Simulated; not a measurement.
# CH₆BGaTe: one molecule under many settings

How do the results and run time of CH₆BGaTe respond when the settings are drawn wide?

Program: an electronic-structure code, Gaussian basis. Level of theory: the settings change from run to run. These are calculated values, not measurements.

## (1) The molecule

An earlier PBE0-D4 in a triple-zeta def2 set relaxation fixed the geometry. Te takes a core potential in def2 sets; no spin-orbit term is included.

SMILES `C[B]([GaH2])[TeH]`, 10 atoms, charge 0, spin multiplicity 1.

Atoms are counted from 1 here; the program's logs count them from 0.

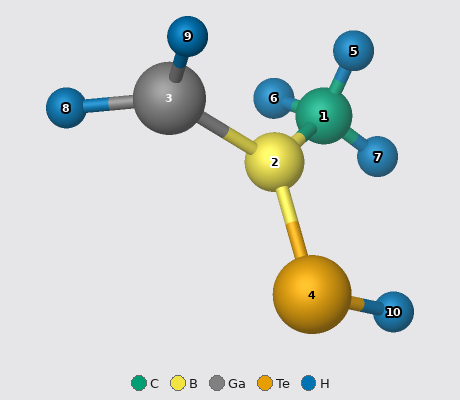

The structure; carbon teal, boron yellow, gallium grey, tellurium amber, hydrogen blue; atoms are numbered from 1 in the order of the file.

Coordinates:

```xyz
10

C    -0.1853    1.3351   -0.0459
B     0.0451   -0.2030   -0.2443
Ga    0.1468   -1.5371    1.3577
Te    0.2654   -1.0336   -2.1879
H     0.6038    1.7500    0.5932
H    -1.1190    1.5033    0.5046
H    -0.2222    1.9234   -0.9654
H    -1.1394   -2.2359    1.9460
H     1.5073   -1.8954    2.0708
H     0.0975    0.3933   -3.0287
```

## (2) SVWN5/def2-TZVPP

This run has charge +1, multiplicity 2, atoms shaken by 0.03 Å.

File in.yaml:

```yaml
crystal:
  periodic: [false, false, false]
  atoms:
    - {symbol: C, position_ang: [-0.205267, 1.310160, -0.004512]}
    - {symbol: B, position_ang: [0.041477, -0.207471, -0.294525]}
    - {symbol: Ga, position_ang: [0.132928, -1.557962, 1.313184]}
    - {symbol: Te, position_ang: [0.249135, -1.029734, -2.243126]}
    - {symbol: H, position_ang: [0.622277, 1.763473, 0.544976]}
    - {symbol: H, position_ang: [-1.117306, 1.554467, 0.483612]}
    - {symbol: H, position_ang: [-0.213876, 1.928560, -0.990344]}
    - {symbol: H, position_ang: [-1.149618, -2.247129, 2.012400]}
    - {symbol: H, position_ang: [1.474769, -1.910087, 2.065854]}
    - {symbol: H, position_ang: [0.061602, 0.413355, -3.016123]}
basis:
  gaussian: {orbitals: def2-TZVPP}
total_charge: 1
magnetization: {spin_polarized: true, initial_magnetization: 1}
hamiltonian: {xc: {name: SVWN5}}
output: {forces: true}
```

Launch:

```sh
dft run in.yaml --threads 4 --pin off --events-out ev --progress --plain --max-ram 10444MiB
```

The log of the run:

```text
Functional definition: SVWN5
  name "SVWN5"
  cite "Dirac, Proc. Camb. Phil. Soc. 26, 376 (1930) doi:10.1017/S0305004100016108"
  cite "Slater, Phys. Rev. 81, 385 (1951) doi:10.1103/PhysRev.81.385"
  cite "Vosko, Wilk & Nusair, Can. J. Phys. 58, 1200 (1980) doi:10.1139/p80-159"
  exchange = slater_x
  correlation = vwn5_c
1457 factors; their error is unknown
mean field evaluation 1: about -61330.3478 eV, gradient 8.1e1 eV
mean field evaluation 2: about -61047.2951 eV, gradient 1.5e2 eV
mean field evaluation 4: about -61360.1133 eV, gradient 1.9e1 eV
mean field evaluation 8: about -61362.5734 eV, gradient 6.2e0 eV
mean field evaluation 16: about -61362.8084 eV, gradient 4.8e-1 eV
mean field evaluation 32: about -61362.5298 eV, gradient 3.8e0 eV
mean field evaluation 64: about -61362.0898 eV, gradient 8.2e0 eV
mean field -61362.80996651 eV, -2255.0416730627 hartree, gradient 1.5e-5 eV, S^2 0.751944; 7 other end points of the search recorded, 0 dependent functions left out
the calculation of the forces begins
reference -61362.81001237 eV, -2255.0416747481 hartree; 36, 35 occupied and 208, 209 virtual orbitals, 1457 factors
Total energy: -61362.81001237 eV, -2255.0416747481 hartree
Atom 0 at    -0.205267     1.310160    -0.004512 Å, force     1.092894    -0.562923    -2.177714 eV/Å
Atom 1 at     0.041477    -0.207471    -0.294525 Å, force     0.075982     1.563065    -0.099034 eV/Å
Atom 2 at     0.132928    -1.557962     1.313184 Å, force    -1.133187    -0.805604     0.969588 eV/Å
Atom 3 at     0.249135    -1.029734    -2.243126 Å, force     0.384457    -0.837474     0.131145 eV/Å
Atom 4 at     0.622277     1.763473     0.544976 Å, force     0.343844     0.179946     0.418985 eV/Å
Atom 5 at    -1.117306     1.554467     0.483612 Å, force    -1.139568     0.123592     0.865984 eV/Å
Atom 6 at    -0.213876     1.928560    -0.990344 Å, force     0.021520    -0.888537     0.990302 eV/Å
Atom 7 at    -1.149618    -2.247129     2.012400 Å, force     0.337965     0.426778    -0.571574 eV/Å
Atom 8 at     1.474769    -1.910087     2.065854 Å, force     0.363280     0.338223    -0.421361 eV/Å
Atom 9 at     0.061602     0.413355    -3.016123 Å, force    -0.347187     0.462935    -0.106321 eV/Å
Dipole moment:     0.038675     0.440377     0.182592 e Å
```

It took 11 s on 4 threads of Arm Neoverse V1, shared host; peak memory 0.76 GiB.

Largest force 2.501 eV/Å, ⟨S²⟩ 0.752.

## (3) wB97/def2-mTZVP

This run has charge +1, multiplicity 2, atoms shaken by 0.03 Å.

File in.yaml:

```yaml
crystal:
  periodic: [false, false, false]
  atoms:
    - {symbol: C, position_ang: [-0.120734, 1.310854, -0.029299]}
    - {symbol: B, position_ang: [0.046632, -0.241876, -0.228204]}
    - {symbol: Ga, position_ang: [0.121294, -1.616615, 1.362224]}
    - {symbol: Te, position_ang: [0.257089, -1.011555, -2.207883]}
    - {symbol: H, position_ang: [0.595040, 1.714905, 0.601804]}
    - {symbol: H, position_ang: [-1.107497, 1.553353, 0.485510]}
    - {symbol: H, position_ang: [-0.257266, 1.908905, -0.937287]}
    - {symbol: H, position_ang: [-1.137037, -2.219849, 1.913297]}
    - {symbol: H, position_ang: [1.520765, -1.919523, 2.035564]}
    - {symbol: H, position_ang: [0.051257, 0.424840, -3.092061]}
basis:
  gaussian: {orbitals: def2-mTZVP}
total_charge: 1
magnetization: {spin_polarized: true, initial_magnetization: 1}
hamiltonian: {xc: {name: wB97}}
```

Launched as before.

The log of the run:

```text
Functional definition: wB97
  name "wB97"
  cite "Chai & Head-Gordon, J. Chem. Phys. 128, 084106 (2008) doi:10.1063/1.2834918"
  cite "Becke, J. Chem. Phys. 107, 8554 (1997) doi:10.1063/1.475007"
  parameter omega = 0.4/bohr
  parameter cx1 = 1.13116
  parameter cx2 = -2.74915
  parameter cx3 = 12.0900
  parameter cx4 = -5.71642
  parameter css1 = -2.55352
  parameter css2 = 11.8926
  parameter css3 = -26.9452
  parameter css4 = 17.0927
  parameter cos1 = 3.99051
  parameter cos2 = -17.0066
  parameter cos3 = 1.07292
  parameter cos4 = 8.88211
  # The coefficients of nought are those of the uniform gas.
  exchange = spin_sum(e_x_unif_sr(omega)*poly(b97_u_x, 1, cx1, cx2, cx3, cx4)) + exact_x_lr(omega)
  correlation = spin_sum(e_c_pw_same_spin*poly(b97_u_same, 1, css1, css2, css3, css4))
      + integral(e_c_pw_opposite_spin*poly(b97_u_opposite, 1, cos1, cos2, cos3, cos4))
1357 factors; their error is unknown
452 factors; integrals over basis functions are off by at most 6.0e-5 eV
mean field evaluation 1: about -61470.7170 eV, gradient 3.9e1 eV
mean field evaluation 2: about -61473.5295 eV, gradient 3.2e1 eV
mean field evaluation 4: about -61478.1720 eV, gradient 2.7e0 eV
mean field evaluation 8: about -61478.2431 eV, gradient 1.9e-1 eV
mean field evaluation 16: about -61478.0770 eV, gradient 4.7e-2 eV
mean field evaluation 32: about -61478.0781 eV, gradient 7.6e-5 eV
mean field -61478.07810092 eV, -2259.2776988708 hartree, gradient 2.3e-5 eV, S^2 0.752761; 4 other end points of the search recorded, 0 dependent functions left out
reference -61478.07808864 eV, -2259.2776984196 hartree; 36, 35 occupied and 92, 93 virtual orbitals, 1357 factors
Total energy: -61478.07808864 eV, -2259.2776984196 hartree
```

Wall time 25 s (4 threads of Arm Neoverse V1, shared host); peak memory 0.63 GiB.

⟨S²⟩ 0.753.

## (4) BHLYP/def2-TZVPD

Options: atoms shaken by 0.15 Å, D3(BJ) dispersion, the search for lower states set to full.

File in.yaml:

```yaml
crystal:
  periodic: [false, false, false]
  atoms:
    - {symbol: C, position_ang: [0.095436, 1.154007, 0.021795]}
    - {symbol: B, position_ang: [-0.212274, -0.244206, -0.062796]}
    - {symbol: Ga, position_ang: [0.138631, -1.554393, 1.570845]}
    - {symbol: Te, position_ang: [0.180089, -0.758268, -2.338841]}
    - {symbol: H, position_ang: [0.563515, 1.937771, 0.616677]}
    - {symbol: H, position_ang: [-1.139163, 1.478171, 0.678873]}
    - {symbol: H, position_ang: [-0.249519, 1.814183, -1.111879]}
    - {symbol: H, position_ang: [-0.975738, -2.231746, 2.207035]}
    - {symbol: H, position_ang: [1.164078, -2.043471, 2.142697]}
    - {symbol: H, position_ang: [0.096090, 0.598595, -2.993575]}
basis:
  gaussian: {orbitals: def2-TZVPD}
hamiltonian: {xc: {name: BHLYP}, dispersion: d3bj}
scf: {lower_state_search: full}
```

Launched as before.

The log of the run:

```text
Functional definition: BHLYP
  name "BHLYP"
  cite "Becke, J. Chem. Phys. 98, 1372 (1993) doi:10.1063/1.464304"
  cite "Becke, Phys. Rev. A 38, 3098 (1988) doi:10.1103/PhysRevA.38.3098"
  cite "Lee, Yang & Parr, Phys. Rev. B 37, 785 (1988) doi:10.1103/PhysRevB.37.785"
  parameter a = 0.5
  exchange = (1 - a)*b88_x + a*exact_x
  correlation = lyp_c
1732 factors; their error is unknown
mean field evaluation 1: about -61469.4868 eV, gradient 4.3e1 eV
mean field evaluation 2: about -61468.3834 eV, gradient 4.6e1 eV
mean field evaluation 4: about -61473.9109 eV, gradient 2.7e0 eV
mean field evaluation 8: about -61473.9259 eV, gradient 4.8e-2 eV
mean field evaluation 16: about -61474.6002 eV, gradient 4.7e-4 eV
mean field -61474.60020354 eV, -2259.1498884994 hartree, gradient 1.7e-5 eV, S^2 0.000000; 0 other end points of the search recorded, 0 dependent functions left out
reference -61474.60041760 eV, -2259.1498963660 hartree; 36, 36 occupied and 205, 205 virtual orbitals, 1732 factors
Total energy: -61474.99229199 eV, -2259.1642974843 hartree
```

It took 5.5 s on 4 threads of Arm Neoverse V1, shared host; peak memory 0.59 GiB.

## (5) SVWN5/def2-SVP

File in.yaml:

```yaml
crystal:
  periodic: [false, false, false]
  atoms:
    - {symbol: C, position_ang: [-0.185287, 1.335095, -0.045914]}
    - {symbol: B, position_ang: [0.045111, -0.202964, -0.244336]}
    - {symbol: Ga, position_ang: [0.146786, -1.537134, 1.357706]}
    - {symbol: Te, position_ang: [0.265376, -1.033602, -2.187900]}
    - {symbol: H, position_ang: [0.603838, 1.750015, 0.593160]}
    - {symbol: H, position_ang: [-1.119010, 1.503270, 0.504561]}
    - {symbol: H, position_ang: [-0.222238, 1.923355, -0.965352]}
    - {symbol: H, position_ang: [-1.139360, -2.235858, 1.945964]}
    - {symbol: H, position_ang: [1.507299, -1.895449, 2.070782]}
    - {symbol: H, position_ang: [0.097496, 0.393283, -3.028670]}
basis:
  gaussian: {orbitals: def2-SVP}
hamiltonian: {xc: {name: SVWN5}}
```

Same command.

The log of the run:

```text
Functional definition: SVWN5
  name "SVWN5"
  cite "Dirac, Proc. Camb. Phil. Soc. 26, 376 (1930) doi:10.1017/S0305004100016108"
  cite "Slater, Phys. Rev. 81, 385 (1951) doi:10.1103/PhysRev.81.385"
  cite "Vosko, Wilk & Nusair, Can. J. Phys. 58, 1200 (1980) doi:10.1139/p80-159"
  exchange = slater_x
  correlation = vwn5_c
1335 factors; their error is unknown
mean field evaluation 1: about -61348.7709 eV, gradient 7.4e1 eV
mean field evaluation 2: about -61268.3680 eV, gradient 1.5e2 eV
mean field evaluation 4: about -61361.3502 eV, gradient 2.1e1 eV
mean field evaluation 8: about -61362.5368 eV, gradient 1.0e-1 eV
mean field evaluation 16: about -61362.4999 eV, gradient 2.0e-4 eV
mean field -61362.49985972 eV, -2255.0302768484 hartree, gradient 5.0e-5 eV, S^2 0.000000; 0 other end points of the search recorded, 0 dependent functions left out
reference -61362.49989901 eV, -2255.0302782922 hartree; 36, 36 occupied and 80, 80 virtual orbitals, 1335 factors
Total energy: -61362.49989901 eV, -2255.0302782922 hartree
```

Run time: 0.7 s. Hardware: 4 threads of Arm Neoverse V1, shared host.

## (6) LC-wPBE/def2-TZVPD

Options: atoms shaken by 0.08 Å, density fitting with def2-universal-jkfit, the search for lower states set to light.

File in.yaml:

```yaml
crystal:
  periodic: [false, false, false]
  atoms:
    - {symbol: C, position_ang: [-0.222314, 1.474714, -0.005757]}
    - {symbol: B, position_ang: [0.099641, -0.082183, -0.207881]}
    - {symbol: Ga, position_ang: [0.216873, -1.641189, 1.431665]}
    - {symbol: Te, position_ang: [0.177808, -0.913007, -2.073846]}
    - {symbol: H, position_ang: [0.543074, 1.666280, 0.668406]}
    - {symbol: H, position_ang: [-1.156067, 1.613328, 0.418268]}
    - {symbol: H, position_ang: [-0.107791, 1.922685, -0.977552]}
    - {symbol: H, position_ang: [-1.125509, -2.211990, 1.880684]}
    - {symbol: H, position_ang: [1.456699, -1.911893, 2.062536]}
    - {symbol: H, position_ang: [0.163049, 0.430015, -3.044214]}
basis:
  gaussian: {orbitals: def2-TZVPD, fitting: {mean_field: def2-universal-jkfit}}
hamiltonian: {xc: {name: LC-wPBE}}
scf: {lower_state_search: light}
output: {forces: true}
```

The command is unchanged.

The log of the run:

```text
Functional definition: LC-wPBE
  name "LC-wPBE"
  cite "Vydrov & Scuseria, J. Chem. Phys. 125, 234109 (2006) doi:10.1063/1.2409292"
  cite "Heyd & Scuseria, J. Chem. Phys. 120, 7274 (2004) doi:10.1063/1.1668634"
  cite "Ernzerhof & Perdew, J. Chem. Phys. 109, 3313 (1998) doi:10.1063/1.476928"
  cite "Perdew, Burke & Ernzerhof, Phys. Rev. Lett. 77, 3865 (1996) doi:10.1103/PhysRevLett.77.3865"
  parent pbe
  parameter omega = 0.4/bohr
  exchange = pbe_x_sr(omega) + exact_x_lr(omega)
  correlation = pbe_c
742 factors; integrals over basis functions are off by at most 6.1e-1 eV
742 factors; integrals over basis functions are off by at most 9.1e-3 eV
mean field evaluation 1: about -61470.6158 eV, gradient 4.6e1 eV
mean field evaluation 2: about -61472.3385 eV, gradient 4.1e1 eV
mean field evaluation 4: about -61474.8638 eV, gradient 2.4e0 eV
mean field evaluation 8: about -61474.8870 eV, gradient 6.1e-2 eV
mean field evaluation 16: about -61474.8870 eV, gradient 7.0e-5 eV
mean field -61474.88704303 eV, -2259.1604296562 hartree, gradient 6.9e-5 eV, S^2 0.000000; 0 other end points of the search recorded, 0 dependent functions left out
the calculation of the forces begins
reference -61474.88704304 eV, -2259.1604296565 hartree; 36, 36 occupied and 205, 205 virtual orbitals, 742 factors
Total energy: -61474.88704304 eV, -2259.1604296565 hartree
Atom 0 at    -0.222314     1.474714    -0.005757 Å, force     1.261440    -2.889052    -2.042755 eV/Å
Atom 1 at     0.099641    -0.082183    -0.207881 Å, force    -0.940214    -0.421508     1.684646 eV/Å
Atom 2 at     0.216873    -1.641189     1.431665 Å, force    -2.102627     2.217960    -2.344533 eV/Å
Atom 3 at     0.177808    -0.913007    -2.073846 Å, force     0.351427    -0.605093    -1.102180 eV/Å
Atom 4 at     0.543074     1.666280     0.668406 Å, force     1.417923     1.477048     1.377908 eV/Å
Atom 5 at    -1.156067     1.613328     0.418268 Å, force    -1.868839     0.441169     0.913102 eV/Å
Atom 6 at    -0.107791     1.922685    -0.977552 Å, force    -0.022885     0.815290    -0.038925 eV/Å
Atom 7 at    -1.125509    -2.211990     1.880684 Å, force    -0.379931    -0.361296     0.176924 eV/Å
Atom 8 at     1.456699    -1.911893     2.062536 Å, force     2.407898    -0.711289     1.258327 eV/Å
Atom 9 at     0.163049     0.430015    -3.044214 Å, force    -0.124193     0.036770     0.117486 eV/Å
Dipole moment:     0.025451     0.130173     0.059272 e Å
```

Run time: 4.4 s. Hardware: 4 threads of Arm Neoverse V1, shared host; peak memory 0.7 GiB.

Largest force 3.852 eV/Å, dipole 0.70 D.

(Continued in part 2 of 2.)
